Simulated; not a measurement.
**V_O (site 2) (−1) in a 96-atom cell of ZrO2 (Pca2_1)**

One charge state (−1) of a vacancy in ZrO2 (Pca2_1), run in a cell of 96 host atoms with 1 O taken out.

Method: plane-wave PAW DFT, PBEsol; relaxation and single points of a defect supercell at fixed charge in a uniform background.

**1. Set-up**

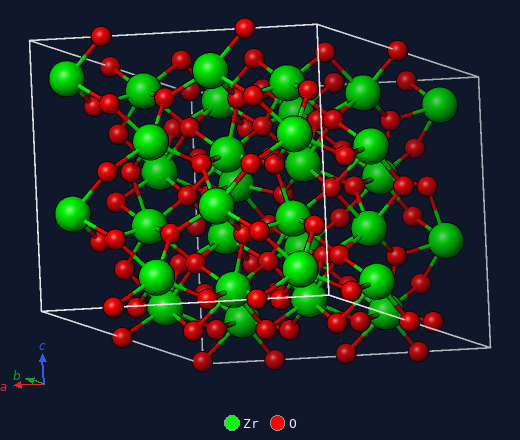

Start, viewed from a free direction; zirconium green, oxygen red. Bonds to atoms that aren't drawn are left out. Some periodic images of atoms are drawn too.

The cell holds 95 atoms: 32 Zr and 63 O. Cell: a = 10.514 Å, b = 11.386 Å, c = 10.141 Å, α = 90.0°, β = 90.0°, γ = 62.5°. It derives from ZrO2 (space group Pca2_1). Nearest the centre at fractional (0.269, 0.731, 0.500): Zr4 at 2.13 Å, Zr32 at 2.13 Å, Zr29 at 2.24 Å, Zr1 at 2.25 Å, O41 at 2.53 Å, O33 at 2.54 Å, O9 at 2.54 Å, O90 at 2.66 Å. The cell carries charge −1.

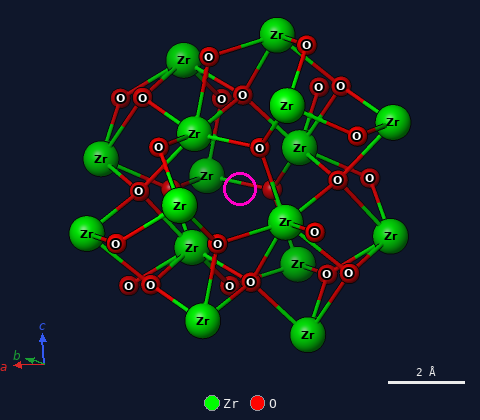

The atoms within 5 Å of the centre. A ring marks the centre wherever it is empty.

The host's dielectric constants go in as inputs: (5.41, 5.73, 5.43) for the electrons alone, (22.67, 29.02, 27.41) with the ions, from a response run on this crystal (DFPT, PBEsol) at that run's own cell.

The cell's shortest repeat is 10.1 Å.

The total moment is held at 1 μB.

**2. Relaxing the atoms, PBEsol**

Each atom starts 0.05 Å or so off its site in a random direction. Forces are taken at one point at (¼, ¼, ¼). The cell holds 1 electron more than the neutral one, with a uniform background that keeps it neutral on the whole. The electron count is odd, so at least one spin is unpaired; this run locks the moment at 1 μB.

qm1_M1.relax/input.yaml reads:

```yaml
crystal:
  lattice:
    - [5.25687232, 0.0, 0.0]
    - [5.25687232, 10.1001496, 0.0]
    - [0.0, 0.0, 5.07055471]
  atoms:
    - { symbol: Zr, position: [0.16486166, 0.86641349, 0.74732522] }
    - { symbol: Zr, position: [0.66486166, 0.36641349, 0.74732522] }
    - { symbol: Zr, position: [0.39768863, 0.13358651, 0.74732522] }
    - { symbol: Zr, position: [0.89768863, 0.63358651, 0.74732522] }
    - { symbol: Zr, position: [0.33513834, 0.63358651, 0.24732522] }
    - { symbol: Zr, position: [0.83513834, 0.13358651, 0.24732522] }
    - { symbol: Zr, position: [0.10231137, 0.36641349, 0.24732522] }
    - { symbol: Zr, position: [0.60231137, 0.86641349, 0.24732522] }
    - { symbol: O, position: [0.500915, 0.73094175, 0.50007719] }
    - { symbol: O, position: [1.000915, 0.23094175, 0.50007719] }
    - { symbol: O, position: [0.40211746, 0.96502243, 0.60859858] }
    - { symbol: O, position: [0.90211746, 0.46502243, 0.60859858] }
    - { symbol: O, position: [0.33216231, 0.53497757, 0.60859858] }
    - { symbol: O, position: [0.83216231, 0.03497757, 0.60859858] }
    - { symbol: O, position: [0.4627985, 0.26905825, 0.50007719] }
    - { symbol: O, position: [0.9627985, 0.76905825, 0.50007719] }
    - { symbol: O, position: [0.16783769, 0.96502243, 0.10859858] }
    - { symbol: O, position: [0.66783769, 0.46502243, 0.10859858] }
    - { symbol: O, position: [-0.000915, 0.76905825, 7.719e-05] }
    - { symbol: O, position: [0.499085, 0.26905825, 7.719e-05] }
    - { symbol: O, position: [0.09788254, 0.53497757, 0.10859858] }
    - { symbol: O, position: [0.59788254, 0.03497757, 0.10859858] }
    - { symbol: O, position: [0.0372015, 0.23094175, 7.719e-05] }
    - { symbol: O, position: [0.5372015, 0.73094175, 7.719e-05] }
  supercell: [2, 1, 2]
  defects: [{ vacancy: 47 }]
total_charge: -1
basis:
  ecutwfc: 420
  xc_grid: 2
hamiltonian:
  xc: pbesol
  pseudopotentials: { kind: paw, paw: { folder: soft_1 }, xc_functional: pbe }
kpoints:
  mp_grid: { grid: [1, 1, 1], shift: [0.25, 0.25, 0.25] }
magnetization:
  spin_polarized: true
  initial_magnetization: 1
  spin_locking: { lock_magnetization: hard }
scf:
  occupations: { method: fixed }
  max_iter: 60
output:
  forces: true
  charged_corrections:
    epsilon: [5.41, 5.73, 5.43]
    static_epsilon: [22.67, 29.02, 27.41]
relax:
  f_tol: 0.02
  max_steps: 80
  random_displacement: { amplitude: 0.05, seed: 4616 }
checkpoint:
  write: "../qm1_M1.relax.run"
  compress: false
  write_wavefunctions: true
  write_every: 100000
```

Command:

```console
dft run input.yaml --threads 8 --pin off --max-ram 15073MiB --backend cpu --events-out ev --progress --plain --runs-dir out
```

Numbers of over 12 decimals in the logs are rounded to 6 here.

The log of the run:

```text
[... repeated set-up lines and file paths are left out, and long positions are rounded to six places ...]
Engine: dft, aarch64-unknown-linux-gnu
Pseudopotentials: kind: paw
Pseudopotential: Zr, paw, valence charge 12, recommended cutoff 420 eV (normal), soft_1/Zr.paw
Pseudopotential: O, paw, valence charge 6, recommended cutoff 420 eV (normal), soft_1/O.paw
Functional definition: PBEsol
  exchange = pbesol_x
  correlation = pbesol_c
Crystal: 95 atoms, lattice volume = 1076.888 Å³
Basis set: ecut = 420 eV, 21045 PW (Γ), exchange–correlation on 144×160×144 points (8 copies of the dense FFT grid, shifted against one another)
Bands: 477, of which v1, the nominal top of the filled ones, is band 382 counted from 1 (381 counted from 0)
Symmetry: 1 space group operations
k-points: 1
Non-local potential: Zr, projectors of the file, l = 0: 3, l = 1: 2, l = 2: 2, l = 3: 1
Non-local potential: O, projectors of the file, l = 0: 2, l = 1: 2, l = 2: 1
PAW form: soft (Blöchl's): semilocal exchange-correlation on the pseudo side does not see the compensation charge
PAW frozen core: Zr, regenerated for the run's functional, and the local potential with it (the file was generated under x = pbe(κ = 0.804, μ = 0.219515), c = pbe(β = 0.066725))
PAW frozen core: O, regenerated for the run's functional, and the local potential with it (the file was generated under x = pbe(κ = 0.804, μ = 0.219515), c = pbe(β = 0.066725))
PAW one-centre angular grid: Zr, 590 points (default); XC on 64 Gauss nodes
PAW one-centre angular grid: O, 110 points (default); XC on 64 Gauss nodes
Initial density: superposition of atomic densities (chi_scale 0.1, normalization cell, long waves kept (reshape's long-wave potential 0.28 eV rms))
Starting moments: Σ|m| = 1 μB on 95 of 95 sites
Initial wavefunctions: pseudopotential atomic-orbital guess
Functional: x = pbesol(κ = 0.804, μ = 0.123457), c = pbesol(β = 0.046)
SCF iter   1: F=—  HF=-167606.326475 eV  |F-HF|=—  |Δ(HF+E_count)|=         —  Δρ=2.64e-2 (↑2.64e-2 ↓2.62e-2)  dr2=3.18e1  dr2_m=5.45e-2  M=1.000 μB ∫|m|=1.041 μB  β_m=0.30  ethr=3.10e-3  ⟨swp⟩=4.0  Hψ=2914  notcnv=0  defer=186
preconditioner: auto → Resta (q_TF=auto, 2.576 Å⁻¹)  ε∞=4.3  [insulator: Δε(μ)=0.332 eV  Ē_g=16.167 eV  n_scr=328 (ndim 8)  ℏωp=29.4 eV  f_vac=0.000  ε∞_Penn≈4.3]
spin=Collinear: Resta preconditioning applied to the charge; magnetization (m = ρ↑ − ρ↓) channel mixes plain (no charge-response kernel on spin).
SCF iter   2: F=—  HF=-167604.458652 eV  |F-HF|=—  |Δ(HF+E_count)|=    1.87e0  Δρ=1.94e-2 (↑1.94e-2 ↓1.94e-2)  dr2=1.55e1  dr2_m=2.36e-2  M=1.000 μB ∫|m|=1.030 μB  β_m=0.65  ethr=3.10e-3  ⟨swp⟩=2.0  Hψ=1031  notcnv=0  defer=180
SCF iter   3: F=—  HF=-167603.243676 eV  |F-HF|=—  |Δ(HF+E_count)|=    1.21e0  Δρ=5.03e-3 (↑5.03e-3 ↓4.67e-3)  dr2=1.24e0  dr2_m=1.16e-2  M=1.000 μB ∫|m|=1.063 μB  β_m=0.68  ethr=2.04e-3  ⟨swp⟩=3.0  Hψ=1802  notcnv=0  defer=185
SCF iter   4: F=—  HF=-167603.150759 eV  |F-HF|=—  |Δ(HF+E_count)|=   9.29e-2  Δρ=2.32e-3 (↑2.32e-3 ↓2.17e-3)  dr2=2.18e-1  dr2_m=7.53e-4  M=1.000 μB ∫|m|=1.078 μB  β_m=0.66  ethr=1.62e-4  ⟨swp⟩=2.5  Hψ=1416  notcnv=0  defer=186
SCF iter   5: F=—  HF=-167603.151734 eV  |F-HF|=—  |Δ(HF+E_count)|=   9.75e-4  Δρ=7.80e-4 (↑7.80e-4 ↓6.93e-4)  dr2=2.30e-2  dr2_m=4.02e-4  M=1.000 μB ∫|m|=1.093 μB  β_m=0.77  ethr=2.85e-5  ⟨swp⟩=3.0  Hψ=1177  notcnv=0  defer=187
SCF iter   6: F=—  HF=-167603.162018 eV  |F-HF|=—  |Δ(HF+E_count)|=   1.03e-2  Δρ=3.95e-4 (↑3.95e-4 ↓3.08e-4)  dr2=7.83e-3  dr2_m=1.23e-4  M=1.000 μB ∫|m|=1.098 μB  β_m=0.72  ethr=3.02e-6  ⟨swp⟩=3.0  Hψ=1500  notcnv=0  defer=187
SCF iter   7: F=—  HF=-167603.164169 eV  |F-HF|=—  |Δ(HF+E_count)|=   2.15e-3  Δρ=9.86e-5 (↑9.86e-5 ↓9.54e-5)  dr2=3.88e-4  dr2_m=1.60e-6  M=1.000 μB ∫|m|=1.100 μB  β_m=0.79  ethr=1.03e-6  ⟨swp⟩=2.0  Hψ=1339  notcnv=0  defer=186
SCF iter   8: F=—  HF=-167603.164370 eV  |F-HF|=—  |Δ(HF+E_count)|=   2.01e-4  Δρ=6.32e-5 (↑6.32e-5 ↓5.91e-5)  dr2=1.62e-4  dr2_m=1.39e-6  M=1.000 μB ∫|m|=1.100 μB  β_m=0.71  ethr=5.09e-8  ⟨swp⟩=2.5  Hψ=1294  notcnv=0  defer=187
SCF iter   9: F=—  HF=-167603.164365 eV  |F-HF|=—  |Δ(HF+E_count)|=   4.53e-6  Δρ=1.39e-5 (↑1.39e-5 ↓1.28e-5)  dr2=6.78e-6  dr2_m=1.07e-7  M=1.000 μB ∫|m|=1.100 μB  β_m=0.76  ethr=1.31e-9  ⟨swp⟩=3.0  Hψ=3002  notcnv=0
SCF iter  10: F=-167603.164368 eV  HF=-167603.164369 eV  |F-HF|=1.04e-6  |Δ(HF+E_count)|=   3.38e-6  Δρ=6.61e-6 (↑6.61e-6 ↓5.69e-6)  dr2=1.98e-6  dr2_m=2.82e-8  M=1.000 μB ∫|m|=1.100 μB  ethr=8.89e-10  ⟨swp⟩=3.0  Hψ=2458  notcnv=0
SCF 1 converged in 10 iterations: F = -167603.164368 eV  dr2 = 1.98e-6
  greatest PAW one-centre occupation: 0.996 electrons in one spin orbital (limit 2), on the Zr atom at site 2 (counted from 0), in its partial waves of l = 0
relax step   1: F+E_penalty+E_count = -167603.16436782 eV  Δ(F+E_penalty+E_count) = +0.000e0 eV  max|allowed force component| = 1.793e0 eV/Å  Δτ_max = 0.0000 Å  (10 SCF iters, dr2 threshold 1.00e-5 eV, accepted)
[... the SCF cycles and remarks between the steps are left out from here to the last step ...]
relax step   2: F+E_penalty+E_count = -167604.48651172 eV  Δ(F+E_penalty+E_count) = -1.322e0 eV  max|allowed force component| = 7.375e-1 eV/Å  Δτ_max = 0.1089 Å  (6 SCF iters, dr2 threshold 1.00e-4 eV, accepted)
relax step   3: F+E_penalty+E_count = -167604.73802257 eV  Δ(F+E_penalty+E_count) = -2.515e-1 eV  max|allowed force component| = 1.578e0 eV/Å  Δτ_max = 0.2000 Å  (7 SCF iters, dr2 threshold 3.40e-5 eV, accepted)
relax step   4: F+E_penalty+E_count = -167604.84053401 eV  Δ(F+E_penalty+E_count) = -1.025e-1 eV  max|allowed force component| = 8.569e-1 eV/Å  Δτ_max = 0.2000 Å  (8 SCF iters, dr2 threshold 1.00e-4 eV, accepted)
relax step   5: F+E_penalty+E_count = -167604.87361369 eV  Δ(F+E_penalty+E_count) = -3.308e-2 eV  max|allowed force component| = 1.207e0 eV/Å  Δτ_max = 0.1863 Å  (7 SCF iters, dr2 threshold 1.00e-4 eV, accepted)
relax step   6: F+E_penalty+E_count = -167605.05830542 eV  Δ(F+E_penalty+E_count) = -1.847e-1 eV  max|allowed force component| = 1.624e-1 eV/Å  Δτ_max = 0.1231 Å  (6 SCF iters, dr2 threshold 1.00e-4 eV, accepted)
relax step   7: F+E_penalty+E_count = -167605.06781241 eV  Δ(F+E_penalty+E_count) = -9.507e-3 eV  max|allowed force component| = 4.971e-2 eV/Å  Δτ_max = 0.0160 Å  (6 SCF iters, dr2 threshold 1.65e-6 eV, accepted)
relax step   8: F+E_penalty+E_count = -167605.06854177 eV  Δ(F+E_penalty+E_count) = -7.294e-4 eV  max|allowed force component| = 2.822e-2 eV/Å  Δτ_max = 0.0102 Å  (6 SCF iters, accepted)
SCF iter   1: F=—  HF=-167605.066909 eV  |F-HF|=—  |Δ(HF+E_count)|=         —  Δρ=1.88e-4 (↑1.88e-4 ↓1.86e-4)  dr2=1.08e-3  dr2_m=5.00e-6  M=1.000 μB ∫|m|=1.078 μB  β_m=0.30  ethr=1.47e-6  ⟨swp⟩=4.5  Hψ=1818  notcnv=0  defer=187
SCF iter   2: F=—  HF=-167605.066792 eV  |F-HF|=—  |Δ(HF+E_count)|=   1.18e-4  Δρ=1.29e-4 (↑1.29e-4 ↓1.28e-4)  dr2=4.61e-4  dr2_m=2.27e-6  M=1.000 μB ∫|m|=1.078 μB  β_m=0.58  ethr=1.41e-7  ⟨swp⟩=2.0  Hψ=1023  notcnv=0  defer=176
SCF iter   3: F=—  HF=-167605.066713 eV  |F-HF|=—  |Δ(HF+E_count)|=   7.88e-5  Δρ=3.59e-5 (↑3.59e-5 ↓3.54e-5)  dr2=3.87e-5  dr2_m=1.26e-7  M=1.000 μB ∫|m|=1.078 μB  β_m=0.58  ethr=6.04e-8  ⟨swp⟩=2.0  Hψ=1305  notcnv=0  defer=176
SCF iter   4: F=—  HF=-167605.068736 eV  |F-HF|=—  |Δ(HF+E_count)|=   2.02e-3  Δρ=1.01e-5 (↑1.01e-5 ↓9.88e-6)  dr2=3.26e-6  dr2_m=8.59e-9  M=1.000 μB ∫|m|=1.078 μB  β_m=0.65  ethr=5.07e-9  ⟨swp⟩=2.0  Hψ=1250  notcnv=0  defer=176
SCF iter   5: F=—  HF=-167605.068736 eV  |F-HF|=—  |Δ(HF+E_count)|=   1.16e-7  Δρ=3.05e-6 (↑3.05e-6 ↓3.04e-6)  dr2=3.38e-7  dr2_m=1.47e-9  M=1.000 μB ∫|m|=1.078 μB  β_m=0.71  ethr=4.27e-10  ⟨swp⟩=2.0  Hψ=1291  notcnv=0  defer=176
SCF iter   6: F=-167605.068736 eV  HF=-167605.068736 eV  |F-HF|=1.30e-8  |Δ(HF+E_count)|=   4.36e-8  Δρ=1.16e-6 (↑1.16e-6 ↓1.11e-6)  dr2=4.81e-8  dr2_m=3.18e-10  M=1.000 μB ∫|m|=1.078 μB  ethr=1.31e-11  ⟨swp⟩=4.0  Hψ=2491  notcnv=0
SCF 9 converged in 6 iterations: F = -167605.068736 eV  dr2 = 4.81e-8
relax step   9: F+E_penalty+E_count = -167605.06873573 eV  Δ(F+E_penalty+E_count) = -1.940e-4 eV  max|allowed force component| = 1.839e-2 eV/Å  Δτ_max = 0.0082 Å  (6 SCF iters, accepted)
NSCF: frozen V_eff on 1 k-points
the band table was solved once a step of the walk had ended and its energy, with any forces and stress, was formed, with the checks that follow a solve (3787 applications of the Hamiltonian). They found nothing against the state; [...]
SCF converged after 6 iterations
Stability checked in part: among states of this total moment the steps that led to this state did not find it unstable. No probe was made; neither looks for a lower state of another moment (fixed_total_moment; see scf.lower_state_search)
Magnetization: 1.0000 μB (382.0000 up, 381.0000 down)
Absolute magnetization: 1.0857 μB (∫|ρ↑−ρ↓|, with the PAW one-centre terms)
Spin contamination: 0.0030 ħ² per cell (⟨S²⟩ above its minimum at these occupations)
Per-site moments (μB) at R_I (Å): [(0.084835, 0.866712), (0.00119073, 0.838195), (0.00285635, 0.833819), [... 92 left out ...]
Free energy (F): -167605.068736 eV
Harris-Foulkes:  -167605.068736 eV  (|F-HF|=1.30e-8)
Internal energy: -167605.068736 eV  (E = F + TS)
E sigma→0 (E₀):  -167605.068736 eV
Fermi energy:    14.576583 (↑ 14.576583, ↓ 13.479441) eV
--- Per-component energies (eV) ---
  E_band       = -2472.644920
  E_kinetic    = 20802.852591
  E_local      = -36821.694281  (includes V_loc(G=0)·N_el)
  E_nonlocal   = 5674.093832
  E_hartree    = 12635.884982
  E_xc         = -9439.553549
  E_vxc        = -11641.927034  (∫ρ·V_xc dr)
  E_paw        = -102984.665662  (= ΣΔE_a)
  E_vpaw       = -5757.788678  (= ΣTr[D̂ρ^β])
  E_aug_tail   = 0.048159  (compensation charges beyond the density's cutoff)
  E_ewald      = -57479.561019
  E_core_change = 7.526210  (= ΣΔE_core)
  E_smearing   = -0.000000  (= −TS)
  E_closure    = 0.000000  (closes the sum)
  E_deformation_potential = -21.083175  (in the stress; not in F)
  Σ components = -167605.068736   (vs F -167605.068736, Δ=0.00e0)
--- Forces (eV/Å), atoms counted from 1 ---
  atom   1  Zr    -0.00230021    -0.00039949     0.00590284
  atom   2  Zr    -0.00177694    -0.00892728     0.00198528
  [... 1 atom left out ...]
  atom   4  Zr    -0.00461687    -0.00043978    -0.00561526
  [... 4 atoms left out ...]
  atom   9  O      0.00306619    -0.00889343    -0.00219441
  [... 19 atoms left out ...]
  atom  29  Zr    -0.00694456     0.00265993    -0.01015969
  [... 2 atoms left out ...]
  atom  32  Zr    -0.01233423     0.01034181     0.01374432
  atom  33  O      0.00942836    -0.01229652     0.01804313
  [... 7 atoms left out ...]
  atom  41  O     -0.00273117     0.01839070    -0.00779235
  [... 1 atom left out ...]
  atom  43  O      0.00006897    -0.00043004    -0.00070960
  [... 46 atoms left out ...]
  atom  90  O      0.00423846     0.00158548    -0.00214556
  [... 1 atom left out ...]
  atom  92  O     -0.00204559    -0.00475600    -0.00206832
  [... 3 atoms left out ...]
  max |Σ_I F_I| component: 5.26e-5 eV/Å
--- Charged-cell corrections in eV (Makov–Payne, q = -1.000 e, ε = [22.670, 29.020, 27.410]) ---
  F (periodic)     = -167605.068736  (uncorrected; the corrections below are reported, never added to it)
  E_corr1          = +0.076570  (monopole, q²α_M/2ε̄L, of the cell on which ε is isotropic)
  F Makov-Payne    = -167604.992166  (F + E_corr1; no measured alignment; for a localised charge, not one spread in a band: unchecked)
  no potential alignment in this run, which stands beside a crystal: run the host's input off dft write-host-input, and read the two finished runs by dft place-levels (neither reads a slab, a wire or a sheet, whose cell leaves a vacuum)
--- Band table (eV) ---
  k-point 0 ↑: bands = ["-36.3643", "-36.3568", "-36.3472", "-36.3409", [... 469 left out ...] "17.8728", "17.9194", "17.9661", "18.0012"]
  k-point 0 ↓: bands = ["-36.3592", "-36.3521", "-36.3434", "-36.3372", [... 469 left out ...] "17.8947", "17.9501", "17.9835", "18.0359"]
--- Relaxed structure (9 steps of the walk, 9 accepted, 0 SCFs on fresh bases) ---
  F+E_penalty+E_count = -167605.06873573 eV   max|allowed force component| = 1.839e-2 eV/Å
  atoms:
    - { symbol: Zr, position: [0.088858, 0.865414, 0.378750] }
    - { symbol: Zr, position: [0.332981, 0.367833, 0.372505] }
    [... 1 atom left out ...]
    - { symbol: Zr, position: [0.441450, 0.640108, 0.377735] }
    [... 4 atoms left out ...]
    - { symbol: O, position: [0.251795, 0.728212, 0.255359] }
    [... 19 atoms left out ...]
    - { symbol: Zr, position: [0.164896, 0.632378, 0.622703] }
    [... 2 atoms left out ...]
    - { symbol: Zr, position: [0.302832, 0.863778, 0.617287] }
    - { symbol: O, position: [0.252673, 0.730435, 0.742110] }
    [... 7 atoms left out ...]
    - { symbol: O, position: [0.085611, 0.961537, 0.556686] }
    [... 1 atom left out ...]
    - { symbol: O, position: [0.000774, 0.768085, 0.499854] }
    [... 46 atoms left out ...]
    - { symbol: O, position: [0.501061, 0.767062, 0.500955] }
    [... 1 atom left out ...]
    - { symbol: O, position: [0.542133, 0.539283, 0.560286] }
    [... 3 atoms left out ...]
```

Elapsed: 4.4 min, on 8 threads of Arm Neoverse V2, shared host; peak memory 5.5 GiB; 34 min of CPU time.

Relaxation path:

```tsv
step	energy less that of the first step (eV)	largest force component (eV/Å)
1	0.0000	1.7935
2	-1.3221	0.7375
3	-1.5737	1.5776
4	-1.6762	0.8569
5	-1.7092	1.2072
6	-1.8939	0.1623
7	-1.9034	0.0497
8	-1.9042	0.0282
9	-1.9044	0.0184
```

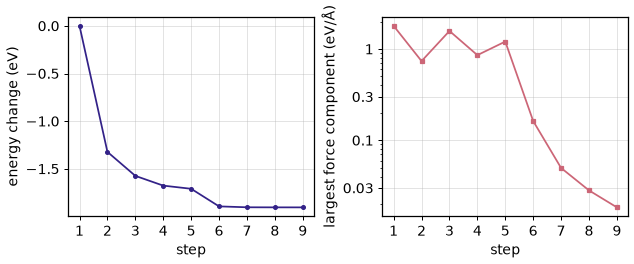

Energy and largest force along the relaxation.

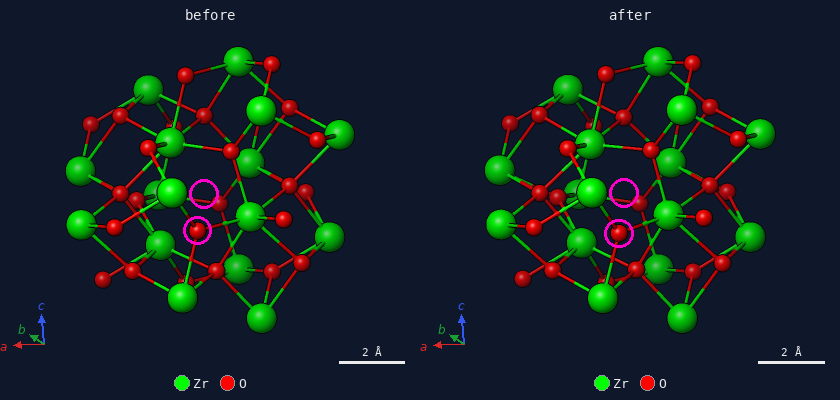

Before and after: the atoms that start within 5 Å of the centre. O11, which moves most, is ringed if it is among them. A ring with no atom in it marks the empty centre.

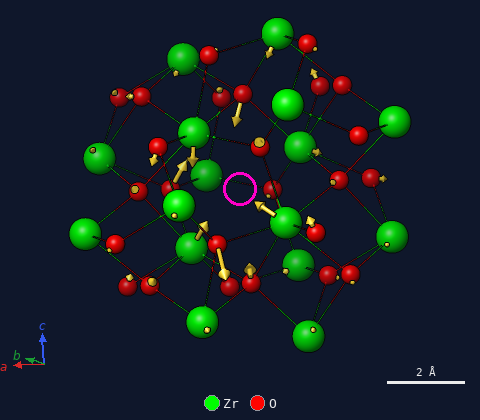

Displacements in the relaxation from the typed sites near the centre, exaggerated, the mean shift taken out; the longest in the cell stands for 0.15 Å. A ring marks the centre wherever it is empty.

The atoms that moved most (Å, from the sites as typed, ahead of the random displacement, the mean shift of all atoms taken out):

```tsv
atom	dx	dy	dz	length
O11	-0.024	0.089	-0.120	0.151
O92	-0.045	0.039	0.062	0.086
Zr1	0.066	-0.014	0.053	0.086
Zr4	-0.039	0.062	0.043	0.085
O33	0.025	-0.009	-0.079	0.083
Zr32	0.008	-0.031	-0.063	0.070
O9	0.004	-0.032	0.056	0.064
O41	0.004	-0.039	0.026	0.047
```

The largest force component ends at 0.0184 eV/Å, within the tolerance of 0.02 eV/Å. The energy fell by 1.90 eV, counted from the randomly displaced start.

The atoms nearest to the centre after the run:

```tsv
atom	distance (Å)
Zr4	2.043
Zr32	2.082
Zr1	2.181
Zr29	2.264
O33	2.461
O9	2.489
O41	2.502
O43	2.647
O90	2.659
```

(Continued in part 2 of 2.)

[Logs are printed without paths, hosts, clocks, repeated set-up lines and the standing remarks that a program may print on its own settings, such as how far it seeks lower states.]

[Hosts, paths, dates, database ids (printed as entryN), source tags and the programs' standing remarks are cut or masked in the printed files.]

[A defect's name tells the site on which it was built; relaxed atoms can leave that site.]

[For some hosts the program warned that the k-mesh of the response run may be too coarse for force constants and the static dielectric constant; such warnings are not shown here.]
